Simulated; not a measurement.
# Fe₃Ga: how its magnetic order melts

Fe₃Ga (space group Pm3̄m, No. 221); a = 3.701 Å. Exchange couplings were computed with LDA (a plane-wave cutoff of 420 eV and 10 × 10 × 10 k-points), in the ferromagnetic state. A classical Heisenberg model with these couplings (pairs out to 10.5 Å, 648 spins in a periodic cell) was then sampled by Monte Carlo. The order parameter is 1 when all spins follow the pattern of the state that the couplings come from.

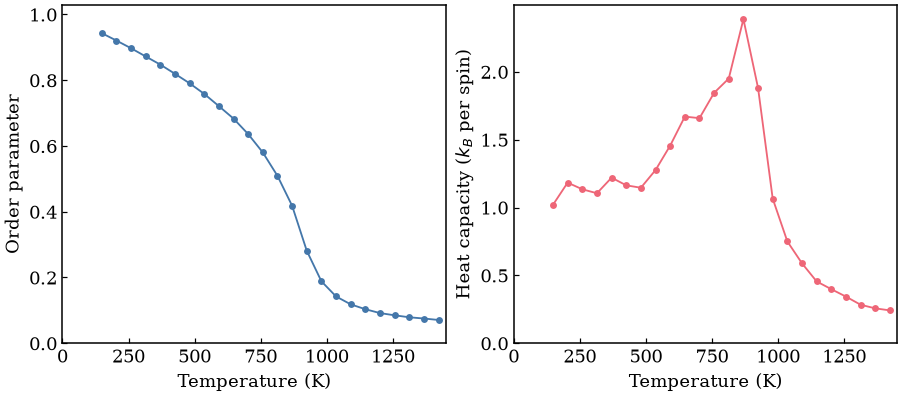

## Exercises

1. At what temperature does the order melt in this model?
2. Mean-field theory with the same couplings gives 1237 K. How far is that from the simulation, and why?

## Answers

1. The heat capacity is highest at 869 K, and the order parameter falls through one half at 819 K.
2. It lies 42 % above the peak. Mean-field theory leaves out fluctuations; the small cell also moves the peak down by a few per cent.

Above the transition the order parameter doesn't drop to zero, because the cell holds only 648 spins. This is the order of the calculation; it isn't set against experiment here.

The run (SCF, exchange couplings and bands, from a saved state, LDA, spin-polarised, GaFe3, 4 atoms, k-mesh 10×10×10, cutoff 420 eV) took 14 min on 2 threads of Arm Neoverse V1, shared host. The earlier runs whose files it reads are not counted.
